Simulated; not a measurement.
## BaZrO₃: single-point calculation

The run: single-point calculation of BaZrO₃ (Pm-3m, 5 atoms in the cell). Method and program: DFT, PBEsol, all-electron LAPW, scalar-relativistic; levels and slopes about the band extrema at the converged density, no spin polarisation.

The structure derives from an entry of the Crystallography Open Database. Figures and captions count atoms from 1; the log counts them from 0 in places.

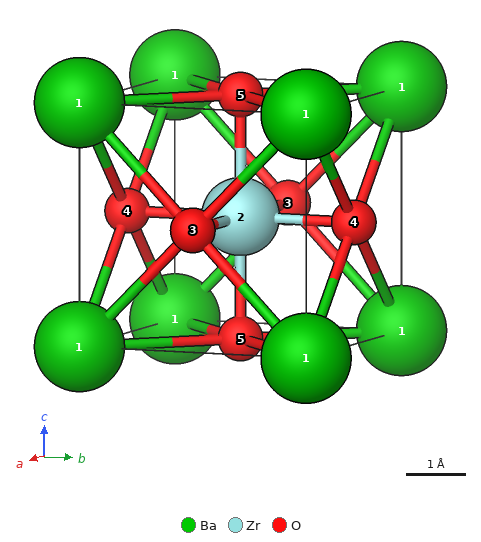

The structure as given in the input (ball-and-stick view of the cell of the calculation, seen slightly off an axis; atoms are numbered from 1 in the order of the input).

Input file:
```yaml
crystal:
  lattice:
    - [4.18061501144, 0.0, 0.0]
    - [0.0, 4.18061501144, 0.0]
    - [0.0, 0.0, 4.18061501144]
  atoms:
    - { symbol: Ba, position: [0.0, 0.0, 0.0] }
    - { symbol: Zr, position: [0.5, 0.5, 0.5] }
    - { symbol: O, position: [0.0, 0.5, 0.5] }
    - { symbol: O, position: [0.5, 0.0, 0.5] }
    - { symbol: O, position: [0.5, 0.5, 0.0] }
kpoints:
  mp_grid: { grid: [4, 4, 4] }
scf:
  occupations: { method: fixed }
hamiltonian:
  xc: pbesol
  pseudopotentials: { kind: all_electron, lapw: { basis_error: 0.001 } }
output:
  eigenstates:
    kpoints:
      - [0.0, 0.0, 0.0]
      - [0.003326828, 0.0, 0.0]
      - [0.006653655, 0.0, 0.0]
      - [0.013307311, 0.0, 0.0]
      - [0.0, 0.003326828, 0.0]
      - [0.0, 0.006653655, 0.0]
      - [0.0, 0.013307311, 0.0]
      - [0.0, 0.0, 0.003326828]
      - [0.0, 0.0, 0.006653655]
      - [0.0, 0.0, 0.013307311]
      - [0.002352422, 0.002352422, 0.0]
      - [0.004704845, 0.004704845, 0.0]
      - [0.00940969, 0.00940969, 0.0]
      - [0.001920745, 0.001920745, 0.001920745]
      - [0.00384149, 0.00384149, 0.00384149]
      - [0.00768298, 0.00768298, 0.00768298]
      - [0.001358172, 0.001358172, -0.002716343]
      - [0.002716343, 0.002716343, -0.005432687]
      - [0.005432687, 0.005432687, -0.010865374]
      - [-0.5, -0.5, -0.5]
      - [-0.496673172, -0.5, -0.5]
      - [-0.493346345, -0.5, -0.5]
      - [-0.486692689, -0.5, -0.5]
      - [-0.5, -0.496673172, -0.5]
      - [-0.5, -0.493346345, -0.5]
      - [-0.5, -0.486692689, -0.5]
      - [-0.5, -0.5, -0.496673172]
      - [-0.5, -0.5, -0.493346345]
      - [-0.5, -0.5, -0.486692689]
      - [-0.497647578, -0.497647578, -0.5]
      - [-0.495295155, -0.495295155, -0.5]
      - [-0.49059031, -0.49059031, -0.5]
      - [-0.498079255, -0.498079255, -0.498079255]
      - [-0.49615851, -0.49615851, -0.49615851]
      - [-0.49231702, -0.49231702, -0.49231702]
      - [-0.498641828, -0.498641828, -0.502716343]
      - [-0.497283657, -0.497283657, -0.505432687]
      - [-0.494567313, -0.494567313, -0.510865374]
      - [0.0, 0.0, 0.0]
      - [0.003326828, 0.0, 0.0]
      - [0.006653655, 0.0, 0.0]
      - [0.013307311, 0.0, 0.0]
      - [0.0, 0.003326828, 0.0]
      - [0.0, 0.006653655, 0.0]
      - [0.0, 0.013307311, 0.0]
      - [0.0, 0.0, 0.003326828]
      - [0.0, 0.0, 0.006653655]
      - [0.0, 0.0, 0.013307311]
      - [0.002352422, 0.002352422, 0.0]
      - [0.004704845, 0.004704845, 0.0]
      - [0.00940969, 0.00940969, 0.0]
      - [0.001920745, 0.001920745, 0.001920745]
      - [0.00384149, 0.00384149, 0.00384149]
      - [0.00768298, 0.00768298, 0.00768298]
      - [0.001358172, 0.001358172, -0.002716343]
      - [0.002716343, 0.002716343, -0.005432687]
      - [0.005432687, 0.005432687, -0.010865374]
    de_dk: true
    e_range: [-3, 6.16527122282]
checkpoint:
  read: ck
  post_process_only: true
```

Run as:
```bash
dft run input.yaml --threads 1 --pin off --max-ram 3072MiB --backend cpu --events-out ev --progress --plain --runs-dir out
```

Output:
```
LAPW: plane waves up to 9.551 Å⁻¹, error target 1.0e-3 eV per atom; small_component_spin mean_spin; O in spheres of 0.983 Å, 8 of its electrons in bands, Dirac shells []; Zr in spheres of 1.107 Å, 30 of its electrons in bands, Dirac shells []; Ba in spheres of 1.199 Å, 28 of its electrons in bands, Dirac shells [] (how accurate: hamiltonian.pseudopotentials.lapw.basis_error, Limitations)
Engine: dft, x86_64-unknown-linux-gnu
Pseudopotentials: kind: all_electron
Pseudopotential: Ba, LAPW, valence charge 28, lapw/all_electron/scalar/gaussian/Ba, Koelling and Harmon's equation, gaussian nucleus
Pseudopotential: Zr, LAPW, valence charge 30, lapw/all_electron/scalar/gaussian/Zr, Koelling and Harmon's equation, gaussian nucleus
Pseudopotential: O, LAPW, valence charge 8, lapw/all_electron/scalar/gaussian/O, Koelling and Harmon's equation, gaussian nucleus
Functional definition: PBEsol
  exchange = pbesol_x
  correlation = pbesol_c
Crystal: 5 atoms, lattice volume = 73.067 Å³
Basis set: ecut = 347.5627697769253 eV, 1045 PW (Γ), exchange–correlation at level 2
Bands: 50, of which v1, the nominal top of the filled ones, is band 41 counted from 1 (40 counted from 0)
Symmetry: 48 space group operations
Space group: Pm-3m (ITA 221), of the structure as read, at distance tolerance 4.2e-5 Å
k-points: 10 of 64
Non-local potential: Ba, projectors of the file, none
Non-local potential: Zr, projectors of the file, none
Non-local potential: O, projectors of the file, none
Initial density: read from a saved state, or passed on in memory by an earlier SCF of this step, an earlier step, the calling program or the single point that the run made first
Stability of the state it starts from, as read at its close in the unpolarized treatment: not read negative (Ritz values of 1 − χ₀K, real part plus size of imaginary part, from 0.95 to 0.96, by its mixing steps under the symmetry group of the SCF that read it)
Initial wavefunctions: plane waves of lowest kinetic energy (no species holds an atomic orbital)
Functional: x = pbesol(κ = 0.804, μ = 0.12345679012345678), c = pbesol(β = 0.046)
NSCF: frozen V_eff on 10 k-points
the basis was enlarged: its passes take 114.4 KiB over the memory plan, 1 of 1 planned eigensolver slots
SCF 1: post-processed at a frozen density
NSCF: frozen V_eff on 57 k-points
post-processed at a frozen density (a non-self-consistent diagonalisation pass)
Frozen density: held to its close (this run's Kohn–Sham map moves it by 0.960 times the closing residual that it is held to, a close tighter than 2.5e-8 e/Å³ being held as that figure; up to 4 times is held)
Free energy (F): -325291.903499 eV
Harris-Foulkes:  -325291.903499 eV  (|F-HF|=1.16e-10)
Internal energy: -325291.903499 eV  (E = F + TS)
E sigma→0 (E₀):  -325291.903499 eV
Fermi energy:    11.955946 eV
--- Per-component energies (eV) ---
  E_band       = -9136.148801
  E_kinetic    = 342971.450116
  E_xc         = -9042.101009
  E_electrostatic = -659221.252606  (all electrons and nuclei)
  E_smearing   = -0.000000  (= −TS)
  E_closure    = 0.000000  (closes the sum)
  E_atoms      = -325249.401278  (free atoms, spherical and without spin; not in F)
  Σ components = -325291.903499   (vs F -325291.903499, Δ=0.00e0)
--- Band table (eV; the first three rows and the last of 10) ---
  k-point 0: bands = ["-489.7968", "-489.7968", "-489.7968", "-384.3018", "-297.4307", "-297.4307", "-297.4307", "-222.5913", "-159.8068", "-159.8068", "-159.8068", "-154.8757", "-154.8757", "-154.8757", "-154.8622", "-154.8622", "-68.7357", "-68.7357", "-68.7338", "-68.7338", "-68.7338", "-34.8435", "-13.1268", "-13.0649", "-13.0649", "-13.0649", "-4.3121", "-4.0300", "-4.0300", "1.7292", "1.7292", "1.7292", "10.5284", "10.5284", "10.5284", "10.9291", "10.9291", "10.9291", "11.7729", "11.7729", "11.7729", "15.1212", "15.1212", "15.1212", "16.6022", "16.6022", "17.8216", "19.5232", "19.5232", "20.5914"]
  k-point 1: bands = ["-489.7968", "-489.7968", "-489.7968", "-384.3018", "-297.4307", "-297.4307", "-297.4307", "-222.5913", "-159.8068", "-159.8068", "-159.8068", "-154.8757", "-154.8757", "-154.8757", "-154.8622", "-154.8622", "-68.7357", "-68.7357", "-68.7338", "-68.7338", "-68.7338", "-34.8417", "-13.3277", "-13.0612", "-13.0612", "-12.9632", "-4.3739", "-4.0184", "-3.5860", "1.7660", "1.7660", "1.8367", "9.5150", "10.3197", "10.3197", "10.4848", "10.4848", "10.5657", "10.6809", "11.6253", "11.6253", "15.2956", "16.3474", "16.3474", "17.4694", "17.5145", "19.0429", "19.5229", "19.9196", "20.7384"]
  k-point 2: bands = ["-489.7968", "-489.7968", "-489.7968", "-384.3018", "-297.4307", "-297.4307", "-297.4307", "-222.5913", "-159.8068", "-159.8068", "-159.8068", "-154.8757", "-154.8757", "-154.8757", "-154.8622", "-154.8622", "-68.7357", "-68.7357", "-68.7338", "-68.7338", "-68.7338", "-34.8399", "-13.4663", "-13.0574", "-13.0574", "-12.9164", "-4.4982", "-4.0066", "-3.0256", "1.8034", "1.8034", "1.9426", "8.2863", "10.0469", "10.0469", "10.1572", "10.1969", "10.1969", "10.2587", "11.5440", "11.5440", "15.5010", "17.6955", "17.6955", "18.4296", "18.6819", "19.3422", "19.5064", "20.5838", "20.5838"]
  k-point 9: bands = ["-489.7968", "-489.7968", "-489.7968", "-384.3018", "-297.4307", "-297.4307", "-297.4307", "-222.5913", "-159.8068", "-159.8068", "-159.8068", "-154.8757", "-154.8757", "-154.8757", "-154.8622", "-154.8622", "-68.7357", "-68.7357", "-68.7338", "-68.7338", "-68.7338", "-34.8330", "-13.3101", "-13.3101", "-13.3101", "-12.9870", "-3.0478", "-3.0478", "-3.0478", "1.1999", "1.1999", "1.1999", "8.2080", "8.2080", "8.4347", "9.4378", "9.4378", "9.4378", "11.9559", "11.9559", "11.9559", "17.9762", "17.9762", "17.9762", "19.0130", "19.0130", "19.0130", "21.2836", "21.2836", "22.1108"]
```

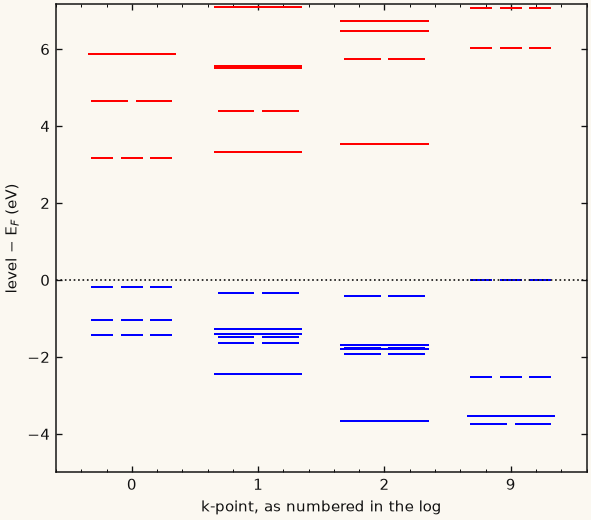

Kohn–Sham levels near the Fermi level (dotted) at the few k-points that the log prints; levels within 0.02 eV of each other stand side by side. Among these points the highest filled and lowest empty levels are 3.17 eV apart, which is the gap on the mesh.

Key numbers:

```tsv
quantity	value
outcome	converged
space group (tolerance 0.01 Å)	Pm-3m (221)
electrons in bands (core shells apart)	82
free energy	−325291.9035 eV
Fermi energy	11.956 eV
gap on the k-point mesh	3.17 eV
hardware	1 thread of Intel Xeon (Granite Rapids), 64 GiB of memory available, shared host
wall time	24 s
peak memory	0.44 GiB
```
